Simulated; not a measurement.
# Monolayer InCl as photoemission might map it

A single sheet of InCl, cut from the crystal (space group Cmc2₁), with relaxed atoms (a = 4.368 Å and b = 4.346 Å in the plane). On the left, the states along lines of the zone; on the right, cuts at fixed wave vector, each scaled to its own maximum. Computed with PBEsol (a plane-wave cutoff of 420 eV and 6 × 6 × 1 k-points). Zero is the highest filled state on the path.

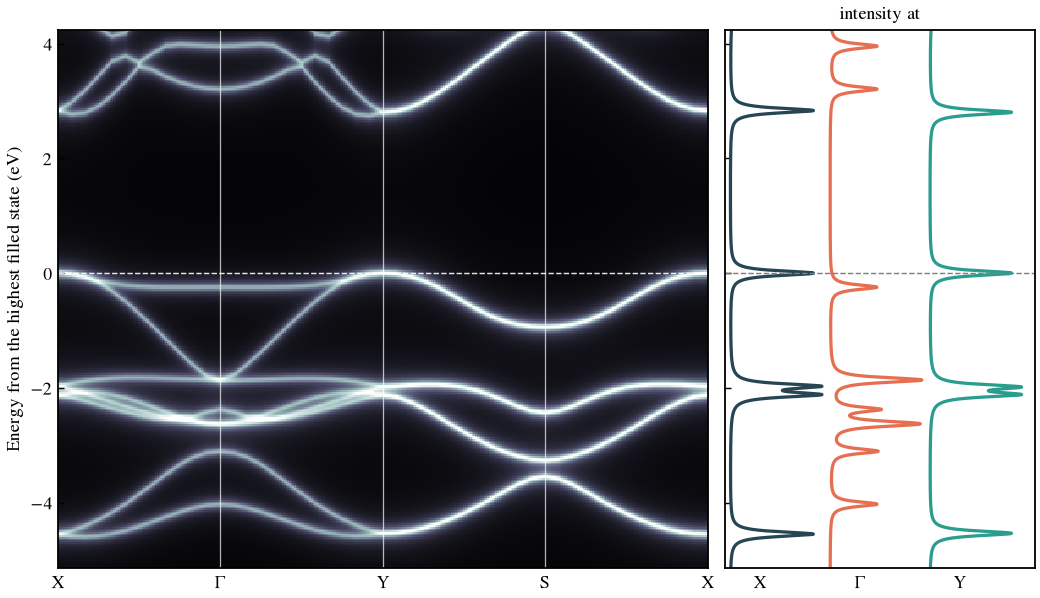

## Read from the plot

1. At which energies does the curve at Y peak, counting down from zero?
2. Is this a metal or does it have a gap?

## Answers

1. At 0.00 and −1.99 eV (and deeper ones).
2. The gap on the path is 2.74 eV and direct to within 0.02 eV, between Y and Γ, about 8 % of the way from Y.

For this picture levels are drawn 100 meV wide (full width at half height), and joined by number between the computed points, so a crossing can look like a narrow gap; bright means much weight. Kohn–Sham levels stand in for the energies that photoemission would measure, and matrix elements, which fade or hide some bands in a real spectrum, are left out. Photoemission itself sees only the part below zero. Whether InCl takes this crystal structure at room conditions isn't tested here. Gaps from this functional are too small as a rule. Spin–orbit coupling is left out; a second run with it takes the gap on the mesh from 2.80 to 2.78 eV.

The run (SCF, states at listed k-points, fields at the nuclei and DOS, PBEsol, InCl, 4 atoms, k-mesh 6×6×1, cutoff 420 eV) took 23 s on 2 threads of Arm Neoverse V2, shared host.
